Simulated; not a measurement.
Single-point calculation, with input and output: Gd

- system: Gd (Im-3m, 4 atoms in the cell)
- method: DFT, PBE, all-electron LAPW, scalar-relativistic, spin-polarised

The structure derives from an entry of the Crystallography Open Database. It belongs to a series of runs on one base structure; here: moments start +++-, LAPW. Figures and captions count atoms from 1; the log counts them from 0 in places.

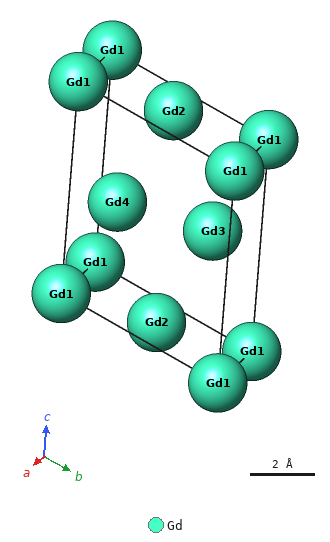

**Figure 1.** The structure as given in the input (spheres-only view of the reduced cell, seen slightly off an axis; atoms are numbered from 1 in the order of the input).

## Input file
```yaml
crystal:
  lattice:
    - [0.0, -4.05, 4.05]
    - [4.05, 0.0, 0.0]
    - [2.025, 2.025, 6.075]
  atoms:
    - { symbol: Gd, position: [0.0, 0.0, 0.0], spin: 7.0 }
    - { symbol: Gd, position: [0.5, 0.5, 0.0], spin: 7.0 }
    - { symbol: Gd, position: [0.75, 0.25, 0.5], spin: 7.0 }
    - { symbol: Gd, position: [0.25, 0.75, 0.5], spin: -7.0 }
magnetization:
  spin_polarized: true
kpoints:
  mp_grid: { grid: [8, 8, 8] }
scf:
  occupations: { method: fermi_dirac, width: 0.03 }
hamiltonian:
  xc: pbe
  pseudopotentials: { kind: all_electron, lapw: { basis_error: 0.001 } }
output:
  forces: true
  stress: true
  eigenvalues: true
  populations: true
```

Run as:
```bash
dft run input.yaml --threads 2 --pin off --max-ram 6144MiB --backend cpu --events-out ev --progress --plain --runs-dir out
```

## Log
```
Gd: projections on atomic orbitals take those of the free atom 1s2 2s2 2p6 3s2 3p6 3d10 4s2 4p6 4d10 4f7 5s2 5p6 5d1 6s2, of charge +0.00 (hamiltonian.pseudopotentials.projection_atoms)
LAPW: plane waves up to 6.547 Å⁻¹, error target 1.0e-3 eV per atom; small_component_spin mean_spin; Gd in spheres of 1.754 Å, 28 of its electrons in bands, Dirac shells [] (how accurate: hamiltonian.pseudopotentials.lapw.basis_error, Limitations)
Engine: dft, x86_64-unknown-linux-gnu
Pseudopotentials: kind: all_electron
Pseudopotential: Gd, LAPW, valence charge 28, lapw/all_electron/scalar/gaussian/Gd, Koelling and Harmon's equation, gaussian nucleus
Functional definition: PBE
  parameter kappa = 0.804
  parameter beta = 0.06672455060314922
  exchange = pbe_x(kappa = kappa, mu = beta*pi^2/3)
  correlation = pbe_c(beta = beta)
Crystal: 4 atoms, lattice volume = 132.860 Å³
Basis set: ecut = 163.30963888440007 eV, 611 PW (Γ), exchange–correlation at level 2
Bands: 84, of which v1, the nominal top of the filled ones, is band 56 counted from 1 (55 counted from 0)
Symmetry: 8 space group operations
Space group: Immm (ITA 71), of the structure as read, at distance tolerance 5.1e-5 Å
Magnetic group: BNS 71.533 (UNI 631), of the structure as read, at distance tolerance 5.1e-5 Å
k-points: 95 of 512
Non-local potential: Gd, projectors of the file, none
Initial density: superposition of atomic densities (chi_scale 0.1, normalization cell)
Starting moments: Σ|m| = 28 μB on 4 of 4 sites
Initial wavefunctions: plane waves of lowest kinetic energy (no species holds an atomic orbital)
Functional: x = pbe(κ = 0.804, μ = 0.2195149727645171), c = pbe(β = 0.06672455060314922)
iter 1 solved again at ethr=8.93e-5 eV; its pass at ethr=1.00e-1 eV (dr2=1.00e-1 eV) is discarded
SCF iter   1: F=—  HF=-1226772.154497 eV  |F-HF|=—  |Δ(HF+E_count)|=         —  Δρ=8.02e-3 (↑6.98e-3 ↓8.02e-3)  dr2=1.00e-1  dr2_m=4.98e-2  M=15.180 μB ∫|m|=29.468 μB  β_m=0.30  ethr=8.93e-5  ⟨swp⟩=2.9  Hψ=100141  notcnv=0
Mixer restart at iter 1: flushing history
preconditioner: auto → Kerker (q_TF=auto, 2.652 Å⁻¹)  [metal: Δε(μ)=0.001 eV  Ē_g=12.017 eV  σ=0.030 eV  W_gap=0.01  n_scr=38 (ndim 8)  ℏωp=25.8 eV  f_vac=0.000  D(μ)=10.76/eV (n_scr^D=134)]
spin=Collinear: Kerker preconditioning applied to the charge; magnetization (m = ρ↑ − ρ↓) channel mixes plain (no charge-response kernel on spin).
SCF iter   2: F=—  HF=-1226772.189048 eV  |F-HF|=—  |Δ(HF+E_count)|=   3.46e-2  Δρ=6.80e-3 (↑6.02e-3 ↓6.80e-3)  dr2=7.26e-2  dr2_m=3.70e-2  M=15.430 μB ∫|m|=29.697 μB  β_m=0.60  ethr=8.93e-5  ⟨swp⟩=2.0  Hψ=49172  notcnv=0
SCF iter   3: F=—  HF=-1226772.622556 eV  |F-HF|=—  |Δ(HF+E_count)|=   4.34e-1  Δρ=2.19e-3 (↑2.18e-3 ↓2.19e-3)  dr2=1.01e-2  dr2_m=4.30e-3  M=15.866 μB ∫|m|=30.066 μB  β_m=0.51  ethr=6.48e-5  ⟨swp⟩=3.0  Hψ=52400  notcnv=0
SCF iter   4: F=—  HF=-1226772.676894 eV  |F-HF|=—  |Δ(HF+E_count)|=   5.43e-2  Δρ=1.46e-3 (↑1.46e-3 ↓1.43e-3)  dr2=6.75e-3  dr2_m=1.60e-3  M=15.982 μB ∫|m|=30.174 μB  β_m=0.75  ethr=9.02e-6  ⟨swp⟩=3.0  Hψ=49489  notcnv=0
SCF iter   5: F=—  HF=-1226772.737203 eV  |F-HF|=—  |Δ(HF+E_count)|=         —  Δρ=1.01e-3 (↑1.01e-3 ↓9.52e-4)  dr2=3.32e-3  dr2_m=7.45e-4  M=15.983 μB ∫|m|=30.169 μB  β_m=0.88  ethr=6.03e-6  ⟨swp⟩=3.0  Hψ=48685  notcnv=0
the basis was enlarged: its passes take 1.7 MiB over the memory plan, 2 of 2 planned eigensolver slots
SCF iter   6: F=—  HF=-1226772.755737 eV  |F-HF|=—  |Δ(HF+E_count)|=   1.85e-2  Δρ=3.25e-4 (↑3.25e-4 ↓2.70e-4)  dr2=1.96e-3  dr2_m=3.58e-5  M=15.997 μB ∫|m|=30.187 μB  β_m=0.62  ethr=2.96e-6  ⟨swp⟩=3.0  Hψ=49221  notcnv=0
iter 7 solved again at ethr=8.09e-8 eV; its pass at ethr=1.75e-6 eV (dr2=9.06e-5 eV) is discarded
SCF iter   7: F=—  HF=-1226772.755202 eV  |F-HF|=—  |Δ(HF+E_count)|=   5.35e-4  Δρ=1.98e-4 (↑1.72e-4 ↓1.98e-4)  dr2=9.07e-5  dr2_m=3.20e-5  M=15.996 μB ∫|m|=30.186 μB  β_m=0.81  ethr=8.09e-8  ⟨swp⟩=2.0  Hψ=76331  notcnv=0
SCF iter   8: F=—  HF=-1226772.755549 eV  |F-HF|=—  |Δ(HF+E_count)|=   3.47e-4  Δρ=7.92e-5 (↑7.92e-5 ↓6.29e-5)  dr2=3.47e-5  dr2_m=3.77e-6  M=15.985 μB ∫|m|=30.184 μB  β_m=0.83  ethr=8.09e-8  ⟨swp⟩=3.0  Hψ=47617  notcnv=0
SCF iter   9: F=—  HF=-1226772.755616 eV  |F-HF|=—  |Δ(HF+E_count)|=   6.71e-5  Δρ=4.70e-5 (↑4.36e-5 ↓4.70e-5)  dr2=5.53e-6  dr2_m=2.00e-6  M=15.979 μB ∫|m|=30.185 μB  β_m=0.77  ethr=3.10e-8  ⟨swp⟩=3.0  Hψ=47613  notcnv=0
SCF iter  10: F=—  HF=-1226772.755627 eV  |F-HF|=—  |Δ(HF+E_count)|=   1.11e-5  Δρ=3.41e-5 (↑3.41e-5 ↓2.28e-5)  dr2=5.95e-6  dr2_m=7.29e-7  M=15.981 μB ∫|m|=30.188 μB  β_m=0.67  ethr=4.94e-9  ⟨swp⟩=3.0  Hψ=47609  notcnv=0
SCF iter  11: F=—  HF=-1226772.755625 eV  |F-HF|=—  |Δ(HF+E_count)|=   1.67e-6  Δρ=1.40e-5 (↑1.40e-5 ↓1.13e-5)  dr2=4.36e-7  dr2_m=1.33e-7  M=15.982 μB ∫|m|=30.190 μB  β_m=0.83  ethr=4.94e-9  ⟨swp⟩=2.8  Hψ=46788  notcnv=0
SCF iter  12: F=—  HF=-1226772.755631 eV  |F-HF|=—  |Δ(HF+E_count)|=   6.13e-6  Δρ=7.56e-6 (↑7.56e-6 ↓6.70e-6)  dr2=1.29e-7  dr2_m=4.01e-8  M=15.984 μB ∫|m|=30.192 μB  β_m=0.92  ethr=3.89e-10  ⟨swp⟩=3.0  Hψ=47790  notcnv=0
SCF iter  13: F=—  HF=-1226772.755635 eV  |F-HF|=—  |Δ(HF+E_count)|=   3.29e-6  Δρ=3.08e-6 (↑2.71e-6 ↓3.08e-6)  dr2=3.57e-8  dr2_m=6.50e-9  M=15.987 μB ∫|m|=30.195 μB  β_m=0.91  ethr=1.15e-10  ⟨swp⟩=3.0  Hψ=47895  notcnv=0
SCF iter  14: F=—  HF=-1226772.755635 eV  |F-HF|=—  |Δ(HF+E_count)|=   1.08e-7  Δρ=1.49e-6 (↑1.36e-6 ↓1.49e-6)  dr2=1.82e-8  dr2_m=1.00e-9  M=15.988 μB ∫|m|=30.196 μB  β_m=0.80  ethr=3.19e-11  ⟨swp⟩=3.0  Hψ=47841  notcnv=0
SCF iter  15: F=—  HF=-1226772.755635 eV  |F-HF|=—  |Δ(HF+E_count)|=   3.84e-8  Δρ=8.76e-7 (↑6.88e-7 ↓8.76e-7)  dr2=5.07e-9  dr2_m=3.26e-10  M=15.987 μB ∫|m|=30.195 μB  β_m=0.86  ethr=1.62e-11  ⟨swp⟩=3.0  Hψ=47556  notcnv=0
SCF iter  16: F=-1226772.755635 eV  HF=-1226772.755635 eV  |F-HF|=4.19e-9  |Δ(HF+E_count)|=   8.61e-9  Δρ=6.54e-7 (↑6.54e-7 ↓5.74e-7)  dr2=2.58e-9  dr2_m=2.89e-10  M=15.988 μB ∫|m|=30.195 μB  ethr=7.27e-12 (applied; sched 4.52e-12)  ⟨swp⟩=2.5  Hψ=46372  notcnv=0
SCF 1 converged in 16 iterations: F = -1226772.755635 eV  dr2 = 2.58e-9
```

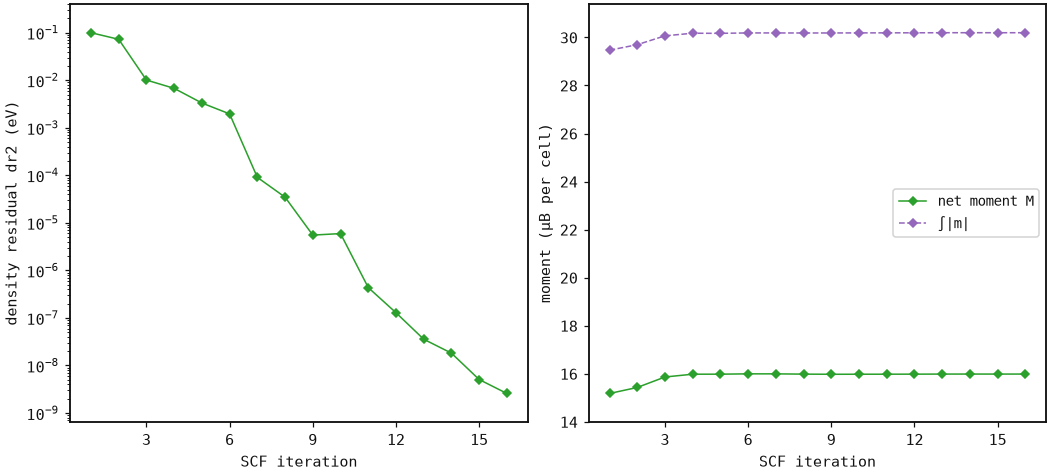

**Figure 2.** Convergence of the self-consistent field: density residual dr2 and magnetic moment against the SCF iteration. The residual falls almost steadily, with no more than small rises. The net moment goes from 15.2 to 16.0 μB per cell.

```
WARN: an SCF from ferromagnetic starting moments (7.00, 7.00, 7.00, 7.00 Bohr magnetons, atom by atom) was not made, by what the run has read of turns of its moments that order reads lower: the deck asks for what bars it, or types moments that do (magnetization.spin_polarized, in the input reference, names some of the keys), or the run goes by scf.lower_state_search: light, the default, which as a rule tries one only behind a close that has lost an order of both signs, or on which an open d or half-filled 4f shell of a PAW file has lost a moment that was set nearer to Hund's than to what is left; or, under a Hubbard U, one that names an f shell that the input leaves bare beside given moments, or a larger moment for a shell of low spin that is given one. standard, with a start from the atoms, tries one behind each close (in a relaxation, ahead of its steps or at their end). To set out from that order, type those moments (crystal.atoms[].spin; where shells were raised to Hund's moment, beside crystal.symmetry.detect: false) under scf.lower_state_search: light. The bands of the close that named these starting moments, or of the one ahead of a search that led to it (under cold or Methfessel-Paxton smearing those of the Gaussian ahead of it) read a cost of -42.76 meV for the turn to them, carried on from a small turn
SCF converged after 16 iterations
Magnetization: 15.9876 μB (63.9938 up, 48.0062 down)
Absolute magnetization: 30.1954 μB (∫|ρ↑−ρ↓|)
Spin contamination: 7.1161 ħ² per cell (⟨S²⟩ above its minimum at these occupations)
Per-site moments (μB) at R_I (Å): [(7.524315568562706, 1.7537014165312872), (7.524315568562706, 1.7537014165312872), (7.46354191152745, 1.7537014165312872), (-7.071115310718149, 1.7537014165312872)]
Free energy (F): -1226772.755635 eV
Harris-Foulkes:  -1226772.755635 eV  (|F-HF|=4.19e-9)
Internal energy: -1226772.729633 eV  (E = F + TS)
E sigma→0 (E₀):  -1226772.742634 eV
Entropy (-TS):   -0.026002 eV (-6.501 meV/atom)
Fermi energy:    14.230069 eV
--- Per-component energies (eV) ---
  E_band       = -5037.943371
  E_kinetic    = 1333491.373038
  E_xc         = -27219.626907
  E_electrostatic = -2533044.475764  (all electrons and nuclei)
  E_smearing   = -0.026002  (= −TS)
  E_closure    = 0.000000  (closes the sum)
  E_atoms      = -1226716.715253  (free atoms, spherical and without spin; not in F)
  Σ components = -1226772.755635   (vs F -1226772.755635, Δ=0.00e0)
  Basis errors (estimates in eV, not in F): energy 2.7e-4 per atom: plane waves 2.0e-4 (1.0e-4 summed), levels above the bands 3.0e-63, relativity 2.5e-7, radial functions 7.7e-5, core shells 5.6e-7; eigenvalues (radial functions only) 1.3e-6; not estimated: angular momenta, meshes, grids; target (lapw.basis_error) 1.0e-3; muffin-tin radii Gd 1.754 Å
--- Forces (eV/Å), atoms counted from 1 ---
  atom   1  Gd     0.00000000    -0.04519816    -0.04519816
  atom   2  Gd     0.00000000     0.04519816     0.04519816
  atom   3  Gd     0.00000000     0.00000000     0.00000000
  atom   4  Gd     0.00000000     0.00000000     0.00000000
  max |Σ_I F_I| component: 2.27e-30 eV/Å
--- Stress (GPa, compression-positive) ---
        0.257237       0.000000       0.000000
        0.000000       0.031976      -0.071821
        0.000000      -0.071821       0.031976
  P = ⅓ Tr σ = 0.1071 GPa (1.071 kbar)
--- Band table (eV; the first three rows and the last of 190) ---
  k-point 0 ↑: bands = ["-129.3593", "-129.3593", "-129.3554", "-129.3554", "-129.3540", "-129.3540", "-129.3511", "-129.3511", "-129.3387", "-129.3387", "-129.3095", "-129.3021", "-129.2885", "-129.2871", "-129.2809", "-123.2495", "-123.2446", "-123.2414", "-123.2284", "-123.2255", "-31.0349", "-30.9759", "-30.9640", "-27.7856", "-8.7264", "-8.7202", "-8.5014", "-8.4626", "-8.4107", "-8.3760", "-8.2217", "-8.2207", "-8.1277", "-6.0363", "-6.0312", "-5.9732", "9.2605", "9.4195", "9.4213", "9.4451", "9.4601", "9.4656", "9.4658", "9.4687", "9.4917", "9.4928", "9.5204", "9.5238", "9.5337", "9.5384", "9.5403", "9.5431", "9.5521", "9.5526", "9.5615", "9.5673", "9.5695", "9.5746", "11.9007", "12.7293", "13.1077", "13.4871", "13.6261", "14.0313", "14.6971", "14.7642", "14.8217", "14.8258", "14.8427", "14.9112", "14.9250", "15.4742", "15.5247", "15.6151", "15.7290", "15.8715", "16.2445", "16.2641", "16.4573", "17.6572", "17.8650", "18.1881", "18.6951", "19.9368"]
  k-point 1 ↑: bands = ["-129.3593", "-129.3593", "-129.3554", "-129.3554", "-129.3540", "-129.3540", "-129.3511", "-129.3511", "-129.3387", "-129.3387", "-129.3095", "-129.3021", "-129.2885", "-129.2871", "-129.2809", "-123.2495", "-123.2446", "-123.2414", "-123.2284", "-123.2255", "-31.0336", "-30.9797", "-30.9616", "-27.7857", "-8.7243", "-8.7109", "-8.5130", "-8.4585", "-8.3958", "-8.3912", "-8.2249", "-8.2204", "-8.1277", "-6.0391", "-6.0308", "-5.9732", "9.3691", "9.4186", "9.4218", "9.4451", "9.4650", "9.4670", "9.4670", "9.4689", "9.4940", "9.4944", "9.5194", "9.5222", "9.5341", "9.5388", "9.5426", "9.5445", "9.5508", "9.5527", "9.5596", "9.5664", "9.5680", "9.5739", "11.8691", "12.5813", "12.9611", "13.0764", "14.0722", "14.1005", "14.6901", "14.7280", "14.7956", "14.8284", "14.8452", "14.9083", "14.9365", "15.2144", "15.3512", "15.6267", "15.6558", "15.8239", "16.4237", "16.8542", "16.9034", "17.6135", "17.8629", "18.1367", "18.6171", "19.7833"]
  k-point 2 ↑: bands = ["-129.3593", "-129.3593", "-129.3554", "-129.3554", "-129.3540", "-129.3540", "-129.3511", "-129.3511", "-129.3387", "-129.3387", "-129.3095", "-129.3021", "-129.2885", "-129.2871", "-129.2809", "-123.2495", "-123.2446", "-123.2414", "-123.2284", "-123.2255", "-31.0299", "-30.9869", "-30.9580", "-27.7857", "-8.7335", "-8.6693", "-8.5336", "-8.4491", "-8.4256", "-8.3654", "-8.2342", "-8.2261", "-8.1277", "-6.0455", "-6.0298", "-5.9731", "9.4169", "9.4231", "9.4447", "9.4617", "9.4694", "9.4704", "9.4707", "9.4967", "9.4994", "9.5104", "9.5271", "9.5298", "9.5414", "9.5462", "9.5470", "9.5486", "9.5530", "9.5552", "9.5642", "9.5653", "9.5724", "9.7031", "11.7176", "12.2706", "12.6956", "12.7130", "14.1860", "14.4238", "14.5732", "14.6143", "14.8286", "14.8428", "14.8553", "14.8903", "14.9731", "15.0247", "15.1072", "15.4624", "15.5677", "16.1722", "16.9219", "17.4498", "17.7826", "17.8616", "17.8852", "18.0551", "18.4242", "19.4050"]
  k-point 94 ↓: bands = ["-129.1045", "-129.0906", "-129.0830", "-129.0812", "-129.0780", "-123.4380", "-123.4380", "-123.4324", "-123.4324", "-123.4303", "-123.4303", "-123.4271", "-123.4271", "-123.4265", "-123.4265", "-123.3987", "-123.3951", "-123.3930", "-123.3877", "-123.3819", "-30.8722", "-27.7788", "-27.7661", "-27.7661", "-8.4223", "-8.3507", "-8.3491", "-6.4169", "-6.3104", "-6.2293", "-6.0394", "-5.9650", "-5.9399", "-5.8305", "-5.7293", "-5.7003", "9.6865", "9.7010", "9.7112", "9.7183", "9.7306", "9.7369", "9.7491", "12.5926", "12.7646", "12.8601", "12.8783", "14.3732", "14.4800", "14.5165", "14.5328", "14.6227", "14.6347", "14.6592", "14.6825", "14.7061", "14.7170", "14.7172", "14.7411", "14.7428", "14.7571", "14.7852", "14.7992", "14.8222", "14.8226", "14.8259", "14.8299", "14.8499", "14.9526", "14.9771", "15.0058", "15.2324", "15.4726", "15.7623", "15.7854", "15.8638", "18.0765", "18.1891", "18.4980", "18.6307", "19.0339", "19.6027", "19.6656", "19.6916"]
--- Löwdin populations: 4 sites ---
  site symbol       q [e]    m [muB]
     0     Gd     63.9731     7.7359
     1     Gd     63.9731     7.7359
     2     Gd     63.9482     7.6663
     3     Gd     63.9608    -7.1938
  spilling = 0.000565 (of n_electrons = 256.000000)
```

## File populations.tsv
```
# site	symbol	l	j	q_up	q_dn
# orbitals = lowdin
# n_electrons = 256.000000
# spilling = 0.000565
# projection_atom_Gd: 1s2 2s2 2p6 3s2 3p6 3d10 4s2 4p6 4d10 4f7 5s2 5p6 5d1 6s2
0	Gd	0_1S	-	1.000000	1.000000
0	Gd	0_2S	-	0.999990	0.999990
0	Gd	0_3S	-	0.999863	0.999861
0	Gd	0_4S	-	0.998537	0.998539
0	Gd	0_5S	-	0.975891	0.978884
0	Gd	0_6S	-	0.408307	0.368361
0	Gd	1_2P	-	3.000000	3.000000
0	Gd	1_3P	-	2.999998	2.999997
0	Gd	1_4P	-	2.999900	2.999852
0	Gd	1_5P	-	2.984188	2.966082
0	Gd	2_3D	-	4.999998	4.999998
0	Gd	2_4D	-	4.999963	4.999949
0	Gd	2_5D	-	1.495865	0.713983
0	Gd	3_4F	-	6.992011	0.093117
1	Gd	0_1S	-	1.000000	1.000000
1	Gd	0_2S	-	0.999990	0.999990
1	Gd	0_3S	-	0.999863	0.999861
1	Gd	0_4S	-	0.998537	0.998539
1	Gd	0_5S	-	0.975891	0.978884
1	Gd	0_6S	-	0.408307	0.368361
1	Gd	1_2P	-	3.000000	3.000000
1	Gd	1_3P	-	2.999998	2.999997
1	Gd	1_4P	-	2.999900	2.999852
1	Gd	1_5P	-	2.984188	2.966082
1	Gd	2_3D	-	4.999998	4.999998
1	Gd	2_4D	-	4.999963	4.999949
1	Gd	2_5D	-	1.495865	0.713983
1	Gd	3_4F	-	6.992011	0.093117
2	Gd	0_1S	-	1.000000	1.000000
2	Gd	0_2S	-	0.999989	0.999990
2	Gd	0_3S	-	0.999860	0.999863
2	Gd	0_4S	-	0.998504	0.998562
2	Gd	0_5S	-	0.975429	0.979307
2	Gd	0_6S	-	0.403209	0.366644
2	Gd	1_2P	-	3.000000	3.000000
2	Gd	1_3P	-	2.999998	2.999997
2	Gd	1_4P	-	2.999896	2.999854
2	Gd	1_5P	-	2.983641	2.966151
2	Gd	2_3D	-	4.999998	4.999998
2	Gd	2_4D	-	4.999963	4.999949
2	Gd	2_5D	-	1.454875	0.720528
2	Gd	3_4F	-	6.991904	0.110139
3	Gd	0_1S	-	1.000000	1.000000
3	Gd	0_2S	-	0.999990	0.999989
3	Gd	0_3S	-	0.999867	0.999855
3	Gd	0_4S	-	0.998607	0.998460
3	Gd	0_5S	-	0.980176	0.974799
3	Gd	0_6S	-	0.364645	0.420289
3	Gd	1_2P	-	3.000000	3.000000
3	Gd	1_3P	-	2.999998	2.999997
3	Gd	1_4P	-	2.999890	2.999859
3	Gd	1_5P	-	2.973087	2.977382
3	Gd	2_3D	-	4.999998	4.999999
3	Gd	2_4D	-	4.999949	4.999961
3	Gd	2_5D	-	0.915008	1.215861
3	Gd	3_4F	-	0.152290	6.990877
```

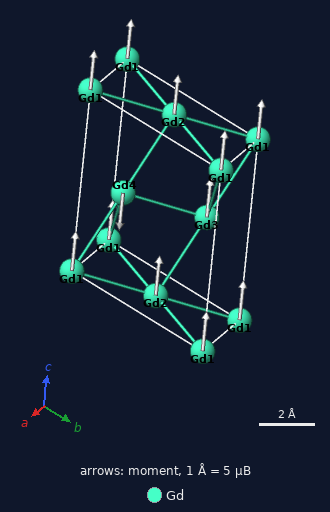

**Figure 3.** Magnetic moments of the sites as white arrows (ball-and-stick view of the reduced cell, seen slightly off an axis; atoms are numbered from 1 in the order of the input); small moments hardly show. The run is collinear, so the axis drawn is arbitrary. Site moments: Gd1, Gd2 (7.52 μB); Gd3 (7.46 μB); Gd4 (−7.07 μB). They are counted near the atoms and needn't add up to the moment of the cell.

## Summary

```tsv
quantity	value
outcome	converged
space group (tolerance 0.01 Å)	Im-3m (229)
electrons in bands (core shells apart)	112
free energy	−1226772.7556 eV
Fermi energy	14.230 eV
net moment of the cell	15.99 μB
integrated absolute moment	30.20 μB
pressure	0.11 GPa
largest force (length of the vector)	0.064 eV/Å
hardware	2 threads of Intel Xeon (Sapphire Rapids), 32 GiB of memory available, shared host
wall time	3.1 min (CPU time 6.1 min)
peak memory	1.8 GiB
```

## Remarks

The electronic state found may not be the lowest one. The program warns: another magnetic order may lie lower.
